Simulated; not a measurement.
Run report: SrHfO₃, single-point calculation

SrHfO₃ (I4/mcm, 40 atoms in the cell), computed with DFT PBE, scalar-relativistic, plane waves, PAW, no spin polarisation.

The structure derives from a Materials Project entry. It belongs to a series of runs on one base structure; here: the perfect crystal in a cell of 40 atoms.

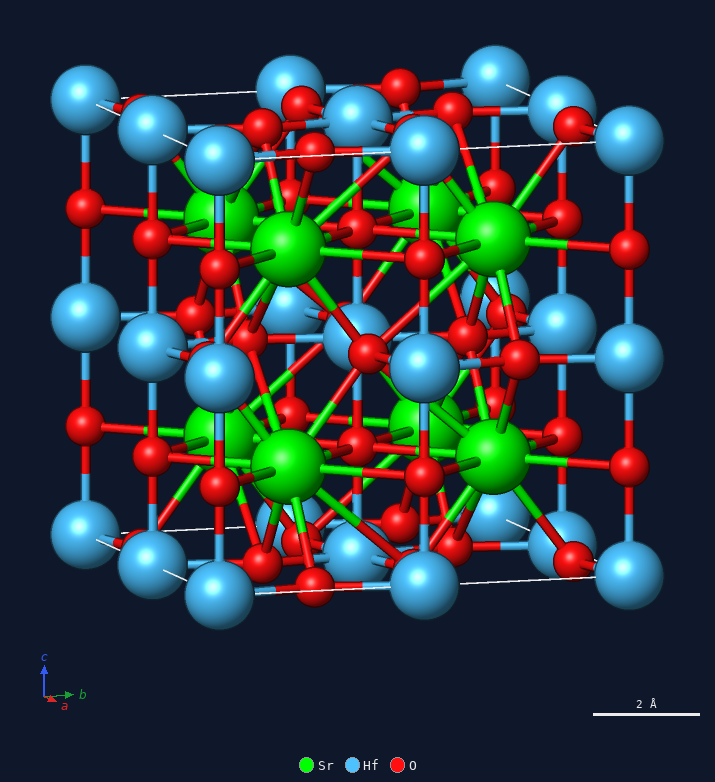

The structure (ball-and-stick view of the cell of the calculation, seen slightly off an axis).

**The input**
```yaml
crystal:
  lattice:
    - [5.788347717, -5.788347717, 0.0]
    - [-5.788347717, -5.788347717, 0.0]
    - [0.0, 0.0, -8.349908892]
  atoms:
    - { symbol: Sr, position: [0.25, 0.25, 0.25] }
    - { symbol: Sr, position: [0.75, 0.25, 0.75] }
    - { symbol: Sr, position: [0.75, 0.75, 0.25] }
    - { symbol: Sr, position: [0.25, 0.75, 0.75] }
    - { symbol: Sr, position: [0.75, 0.25, 0.25] }
    - { symbol: Sr, position: [0.25, 0.25, 0.75] }
    - { symbol: Sr, position: [0.25, 0.75, 0.25] }
    - { symbol: Sr, position: [0.75, 0.75, 0.75] }
    - { symbol: Hf, position: [0.0, 0.5, 0.0] }
    - { symbol: Hf, position: [0.5, 0.5, 0.5] }
    - { symbol: Hf, position: [0.5, 1.0, 0.0] }
    - { symbol: Hf, position: [0.0, 1.0, 0.5] }
    - { symbol: Hf, position: [0.0, 0.5, 0.5] }
    - { symbol: Hf, position: [0.5, 0.5, 0.0] }
    - { symbol: Hf, position: [0.5, 1.0, 0.5] }
    - { symbol: Hf, position: [1.0, 1.0, 0.0] }
    - { symbol: O, position: [0.75, 0.054747216, 0.5] }
    - { symbol: O, position: [0.25, 0.054747216, 0.0] }
    - { symbol: O, position: [0.25, 0.554747216, 0.5] }
    - { symbol: O, position: [0.75, 0.554747216, 0.0] }
    - { symbol: O, position: [0.054747216, 0.25, 0.5] }
    - { symbol: O, position: [0.554747216, 0.25, 0.0] }
    - { symbol: O, position: [0.554747216, 0.75, 0.5] }
    - { symbol: O, position: [0.054747216, 0.75, 0.0] }
    - { symbol: O, position: [0.945252784, 0.25, 1.0] }
    - { symbol: O, position: [0.445252784, 0.25, 0.5] }
    - { symbol: O, position: [0.445252784, 0.75, 1.0] }
    - { symbol: O, position: [0.945252784, 0.75, 0.5] }
    - { symbol: O, position: [0.25, 0.445252784, 0.0] }
    - { symbol: O, position: [0.75, 0.445252784, 0.5] }
    - { symbol: O, position: [0.75, 0.945252784, 1.0] }
    - { symbol: O, position: [0.25, 0.945252784, 0.5] }
    - { symbol: O, position: [0.0, 0.5, 0.75] }
    - { symbol: O, position: [0.5, 0.5, 0.25] }
    - { symbol: O, position: [0.5, 1.0, 0.75] }
    - { symbol: O, position: [0.0, 1.0, 0.25] }
    - { symbol: O, position: [0.0, 0.5, 0.25] }
    - { symbol: O, position: [0.5, 0.5, 0.75] }
    - { symbol: O, position: [0.5, 1.0, 0.25] }
    - { symbol: O, position: [0.0, 1.0, 0.75] }
basis:
  ecutwfc: 420
  xc_grid: 2
kpoints:
  mp_grid: { grid: [2, 2, 2], shift: [0.5, 0.5, 0.5] }
hamiltonian:
  xc: pbe
scf:
  occupations: { method: gaussian, width: 0.02 }
output:
  forces: true
  stress: true
  eigenvalues: true
  write_density: true
  write_potential: true
  elf: true
  volumetric_format: npy
```

Machine: 8 threads of Arm Neoverse V2, 24 GiB of memory available, shared host.

Launched with:
```bash
dft run input.yaml --threads 8 --pin off --max-ram 16384MiB --backend cpu --events-out ev --progress --plain --runs-dir out
```

**Output**
```
Engine: dft, aarch64-unknown-linux-gnu
Pseudopotentials: kind: paw
Pseudopotential: Sr, paw, valence charge 10, recommended cutoff 420 eV (normal), Sr.paw
Pseudopotential: Hf, paw, valence charge 26, recommended cutoff 420 eV (normal), Hf.paw
Pseudopotential: O, paw, valence charge 6, recommended cutoff 420 eV (normal), O.paw
Functional definition: PBE
  parameter kappa = 0.804
  parameter beta = 0.06672455060314922
  exchange = pbe_x(kappa = kappa, mu = beta*pi^2/3)
  correlation = pbe_c(beta = beta)
Crystal: 40 atoms, lattice volume = 559.527 Å³
Basis set: ecut = 420 eV, 10955 PW (Γ), exchange–correlation on 120×120×120 points (8 copies of the dense FFT grid, shifted against one another)
Bands: 260, of which v1, the nominal top of the filled ones, is band 216 counted from 1 (215 counted from 0)
Symmetry: 64 space group operations
Space group: I4/mcm (ITA 140), of the structure as read, at distance tolerance 8.2e-5 Å
k-points: 1 of 8
Non-local potential: Sr, projectors of the file, l = 0: 3, l = 1: 2, l = 2: 2
Non-local potential: Hf, projectors of the file, l = 0: 3, l = 1: 2, l = 2: 2, l = 3: 3
Non-local potential: O, projectors of the file, l = 0: 2, l = 1: 2, l = 2: 1
PAW form: soft (Blöchl's): semilocal exchange-correlation on the pseudo side does not see the compensation charge
PAW one-centre angular grid: Sr, 110 points (default); XC on 64 Gauss nodes
PAW one-centre angular grid: Hf, 590 points (default); XC on 64 Gauss nodes
PAW one-centre angular grid: O, 110 points (default); XC on 64 Gauss nodes
Initial density: superposition of atomic densities (neutral atoms: chi_scale 0, normalization atom), corrected by the library's trained network
Initial wavefunctions: pseudopotential atomic-orbital guess
Functional: x = pbe(κ = 0.804, μ = 0.2195149727645171), c = pbe(β = 0.06672455060314922)
SCF iter   1: F=—  HF=-167816.849977 eV  |F-HF|=—  |Δ(HF+E_count)|=         —  Δρ=1.28e-3  dr2=5.03e-3  ethr=1.77e-3  ⟨swp⟩=7.0  Hψ=1042  notcnv=0  defer=20
preconditioner: auto → Resta (q_TF=auto, 2.613 Å⁻¹)  ε∞=4.4  [insulator: Δε(μ)=4.778 eV  Ē_g=16.975 eV  σ=0.020 eV  W_gap=1.00  n_scr=170 (ndim 8)  ℏωp=31.4 eV  f_vac=0.014  D(μ)=0.00/eV (n_scr^D=0)  ε∞_Penn≈4.4]
SCF iter   2: F=—  HF=-167816.887218 eV  |F-HF|=—  |Δ(HF+E_count)|=   3.72e-2  Δρ=6.08e-4  dr2=1.17e-3  ethr=1.16e-6  ⟨swp⟩=3.0  Hψ=693  notcnv=0  defer=35
SCF iter   3: F=—  HF=-167816.888465 eV  |F-HF|=—  |Δ(HF+E_count)|=   1.25e-3  Δρ=3.06e-4  dr2=2.75e-4  ethr=2.70e-7  ⟨swp⟩=2.0  Hψ=398  notcnv=0  defer=35
SCF iter   4: F=—  HF=-167816.888629 eV  |F-HF|=—  |Δ(HF+E_count)|=   1.63e-4  Δρ=1.18e-4  dr2=6.54e-5  ethr=6.37e-8  ⟨swp⟩=2.0  Hψ=398  notcnv=0  defer=35
SCF iter   5: F=—  HF=-167816.888842 eV  |F-HF|=—  |Δ(HF+E_count)|=   2.13e-4  Δρ=3.94e-5  dr2=7.79e-6  ethr=1.51e-8  ⟨swp⟩=2.0  Hψ=422  notcnv=0  defer=35
SCF iter   6: F=—  HF=-167816.888846 eV  |F-HF|=—  |Δ(HF+E_count)|=   3.98e-6  Δρ=2.21e-5  dr2=2.48e-6  ethr=1.80e-9  ⟨swp⟩=2.0  Hψ=397  notcnv=0  defer=35
SCF iter   7: F=-167816.888846 eV  HF=-167816.888846 eV  |F-HF|=2.76e-8  |Δ(HF+E_count)|=   3.89e-7  Δρ=3.18e-6  dr2=5.88e-8  ethr=2.31e-11  ⟨swp⟩=17.0  Hψ=2516  notcnv=0
SCF 1 converged in 7 iterations: F = -167816.888846 eV  dr2 = 5.88e-8
  greatest PAW one-centre occupation: 0.999 electrons in one spin orbital (limit 2), on the Hf atom at site 15 (counted from 0), in its partial waves of l = 0
```

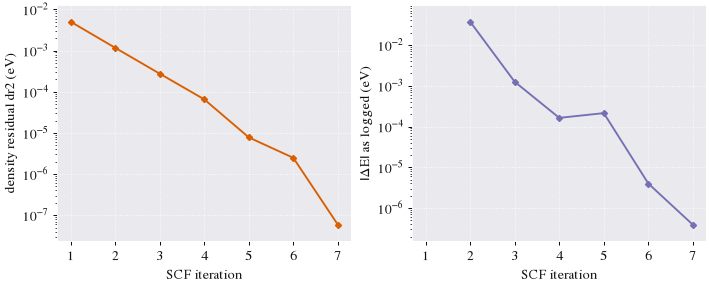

Convergence of the self-consistent field: density residual dr2 and size of the energy change against the SCF iteration. The residual falls at every step.

```
SCF converged after 7 iterations
Free energy (F): -167816.888846 eV
Harris-Foulkes:  -167816.888846 eV  (|F-HF|=2.76e-8)
Internal energy: -167816.888846 eV  (E = F + TS)
E sigma→0 (E₀):  -167816.888846 eV
Fermi energy:    12.882026 eV
--- Per-component energies (eV) ---
  E_band       = -1051.123581
  E_kinetic    = 9542.778873
  E_local      = -65210.516221  (includes V_loc(G=0)·N_el)
  E_nonlocal   = -7175.845171
  E_hartree    = 28645.996426
  E_xc         = -5573.136930
  E_vxc        = -5705.443274  (∫ρ·V_xc dr)
  E_paw        = -80772.177763  (= ΣΔE_a)
  E_vpaw       = 10205.850513  (= ΣTr[D̂ρ^β])
  E_aug_tail   = 0.059360  (compensation charges beyond the density's cutoff)
  E_ewald      = -47274.047419
  E_smearing   = -0.000000  (= −TS)
  E_closure    = -0.000000  (closes the sum)
  Σ components = -167816.888846   (vs F -167816.888846, Δ=0.00e0)
--- Forces (eV/Å), atoms counted from 1 ---
  atom   1  Sr    -0.00000000    -0.00000000     0.00000000
  atom   2  Sr    -0.00000000     0.00000000     0.00000000
  atom   3  Sr    -0.00000000    -0.00000000    -0.00000000
  atom   4  Sr    -0.00000000    -0.00000000     0.00000000
  atom   5  Sr     0.00000000    -0.00000000    -0.00000000
  atom   6  Sr     0.00000000    -0.00000000    -0.00000000
  atom   7  Sr    -0.00000000    -0.00000000    -0.00000000
  atom   8  Sr     0.00000000     0.00000000    -0.00000000
  atom   9  Hf    -0.00000000    -0.00000000    -0.00000000
  atom  10  Hf     0.00000000    -0.00000000     0.00000000
  atom  11  Hf    -0.00000000    -0.00000000     0.00000000
  atom  12  Hf     0.00000000    -0.00000000     0.00000000
  atom  13  Hf    -0.00000000     0.00000000     0.00000000
  atom  14  Hf    -0.00000000     0.00000000    -0.00000000
  atom  15  Hf    -0.00000000     0.00000000    -0.00000000
  atom  16  Hf    -0.00000000     0.00000000     0.00000000
  atom  17  O      0.00123670     0.00123670    -0.00000000
  atom  18  O      0.00123670     0.00123670    -0.00000000
  atom  19  O      0.00123670     0.00123670    -0.00000000
  atom  20  O      0.00123670     0.00123670    -0.00000000
  atom  21  O     -0.00123670     0.00123670     0.00000000
  atom  22  O     -0.00123670     0.00123670     0.00000000
  atom  23  O     -0.00123670     0.00123670    -0.00000000
  atom  24  O     -0.00123670     0.00123670     0.00000000
  atom  25  O      0.00123670    -0.00123670     0.00000000
  atom  26  O      0.00123670    -0.00123670    -0.00000000
  atom  27  O      0.00123670    -0.00123670     0.00000000
  atom  28  O      0.00123670    -0.00123670    -0.00000000
  atom  29  O     -0.00123670    -0.00123670    -0.00000000
  atom  30  O     -0.00123670    -0.00123670     0.00000000
  atom  31  O     -0.00123670    -0.00123670    -0.00000000
  atom  32  O     -0.00123670    -0.00123670     0.00000000
  atom  33  O     -0.00000000    -0.00000000     0.00000000
  atom  34  O     -0.00000000    -0.00000000    -0.00000000
  atom  35  O     -0.00000000     0.00000000    -0.00000000
  atom  36  O      0.00000000    -0.00000000     0.00000000
  atom  37  O     -0.00000000     0.00000000     0.00000000
  atom  38  O      0.00000000    -0.00000000     0.00000000
  atom  39  O     -0.00000000    -0.00000000    -0.00000000
  atom  40  O      0.00000000     0.00000000    -0.00000000
  max |Σ_I F_I| component: 4.00e-18 eV/Å
--- Stress (GPa, compression-positive) ---
       -0.012128       0.000000       0.000000
        0.000000      -0.012128      -0.000000
        0.000000       0.000000      -0.002144
  P = ⅓ Tr σ = -0.0088 GPa (-0.088 kbar)
--- Band table (eV) ---
  k-point 0: bands = ["-49.1257", "-49.1253", "-49.1251", "-49.1251", "-49.1248", "-49.1248", "-49.1246", "-49.1242", "-21.9964", "-21.9895", "-21.9895", "-21.9895", "-21.9813", "-21.9813", "-21.9813", "-21.9740", "-18.0334", "-18.0326", "-18.0326", "-18.0291", "-18.0061", "-18.0061", "-18.0054", "-18.0054", "-18.0051", "-18.0044", "-18.0020", "-18.0015", "-17.9451", "-17.9422", "-17.9422", "-17.9390", "-17.9130", "-17.9123", "-17.9105", "-17.9100", "-17.9097", "-17.9097", "-17.9068", "-17.9068",
      "-6.0926", "-6.0238", "-6.0238", "-5.9764", "-5.6973", "-5.6881", "-5.6881", "-5.6043", "-5.3794", "-5.3641", "-5.3641", "-5.3205", "-5.2275", "-5.2275", "-5.1693", "-5.1509", "-5.1109", "-5.1109", "-5.0477", "-5.0045", "-4.9853", "-4.9853", "-4.9378", "-4.9329", "-4.1299", "-4.0481", "-4.0326", "-4.0231", "-4.0231", "-3.9388", "-3.9315", "-3.9315", "-3.8655", "-3.8371", "-3.8214", "-3.7993", "-3.7993", "-3.7601", "-3.7365", "-3.7365",
      "-3.7239", "-3.6653", "-3.6588", "-3.6588", "-3.5579", "-3.3944", "-3.3734", "-3.3734", "1.0116", "1.0148", "1.0148", "1.0180", "1.0184", "1.0201", "1.0201", "1.0201", "1.0212", "1.0223", "1.0250", "1.0250", "1.0336", "1.0344", "1.0344", "1.0345", "1.0347", "1.0348", "1.0348", "1.0349", "1.0370", "1.0370", "1.0371", "1.0377", "1.0387", "1.0392", "1.0416", "1.0418", "1.0429", "1.0429", "1.0433", "1.0433",
      "1.0442", "1.0442", "1.0461", "1.0462", "1.0465", "1.0465", "1.0491", "1.0493", "1.0494", "1.0494", "1.0509", "1.0509", "1.0857", "1.0877", "1.0877", "1.0933", "1.0933", "1.0957", "1.0960", "1.0984", "1.0984", "1.0995", "1.1002", "1.1006", "6.9077", "6.9179", "6.9179", "7.0846", "7.0910", "7.1569", "7.1569", "7.2441", "7.2441", "7.3360", "7.3745", "7.3745", "7.4185", "7.4488", "7.4518", "7.5408",
      "7.7516", "7.7517", "8.0230", "8.1276", "8.1276", "8.2215", "8.3031", "8.3031", "8.3453", "8.4080", "8.4365", "8.4365", "8.5396", "8.5941", "8.5941", "8.6382", "8.6382", "8.6383", "8.7331", "8.7698", "8.7900", "8.7900", "8.8027", "9.2499", "9.2622", "9.2692", "9.2800", "9.2800", "9.4885", "9.4885", "9.5128", "9.6981", "9.6981", "9.7459", "9.7614", "9.8017", "9.8017", "9.8154", "9.8781", "9.9309",
      "9.9309", "9.9363", "9.9392", "9.9688", "9.9688", "10.0697", "10.1398", "10.1398", "10.3061", "10.3195", "10.3795", "10.3861", "10.4628", "10.4628", "10.4792", "10.4844", "15.2797", "15.3075", "15.5633", "15.5633", "15.6125", "15.8573", "16.2943", "16.3139", "16.3916", "16.4897", "16.5070", "16.5070", "16.6326", "16.6326", "16.7334", "16.7334", "16.8891", "16.8891", "17.1153", "17.1227", "17.1976", "17.2331", "17.3712", "17.3997",
      "17.4101", "17.4143", "17.4143", "17.4159", "17.7001", "17.7001", "17.9306", "18.0273", "18.0273", "18.0731", "18.1729", "18.1729", "18.1814", "18.3250", "18.3817", "18.3856", "18.3856", "18.3992", "18.6114", "18.6114"]
```

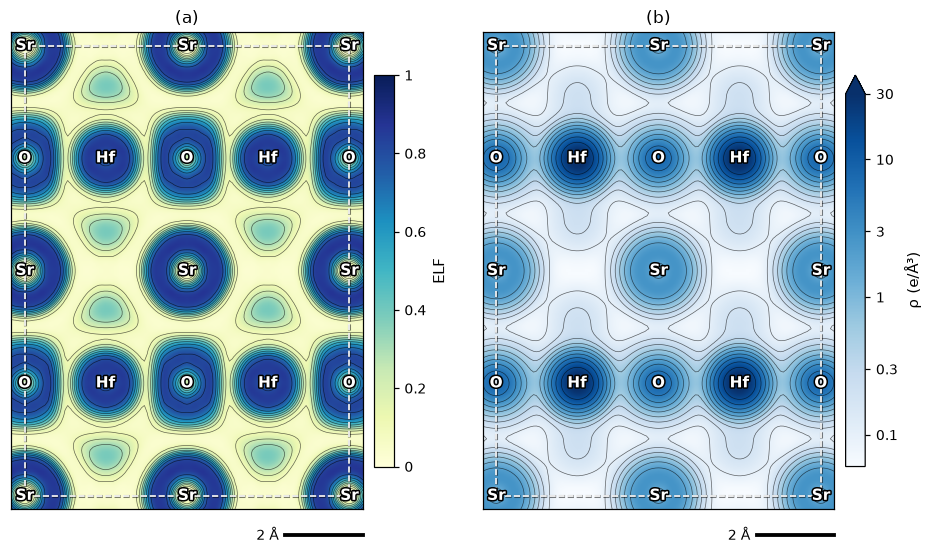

(a) electron localisation function; (b) valence electron density on the (11̄0) plane of the calculation cell. Hf–O (2.09 Å): the density is about 0.76 e/Å³ at the midpoint; the ELF peaks at about 0.85 in the valence shell of O, 0.6 Å from its nucleus, and drops to about 0.15 between the two atoms. Sr–O (2.89 Å): ρ at the midpoint is about 0.11 e/Å³; the ELF is about 0.05 at the midpoint (a closed-shell, largely ionic contact). Away from the nuclei the density in this plane falls to 0.06 e/Å³ at its lowest. The strong features right at Sr and Hf lie inside the PAW spheres (semicore, d or f shells) and say nothing about bonding. In a PAW calculation such maps are meaningful between the atoms, not at the nuclei.

**Summary**

- outcome: converged
- space group (tolerance 0.01 Å): I4/mcm (140)
- electrons treated: 432
- free energy: −167816.8888 eV
- Fermi energy: 12.882 eV
- gap on the k-point mesh: 4.80 eV
- pressure: −0.01 GPa
- largest force (length of the vector): 0.002 eV/Å
- wall time: 4.7 s (CPU time 25 s)
- peak memory: 1 GiB

**Notes**

Spin–orbit coupling is left out, which matters for Hf.
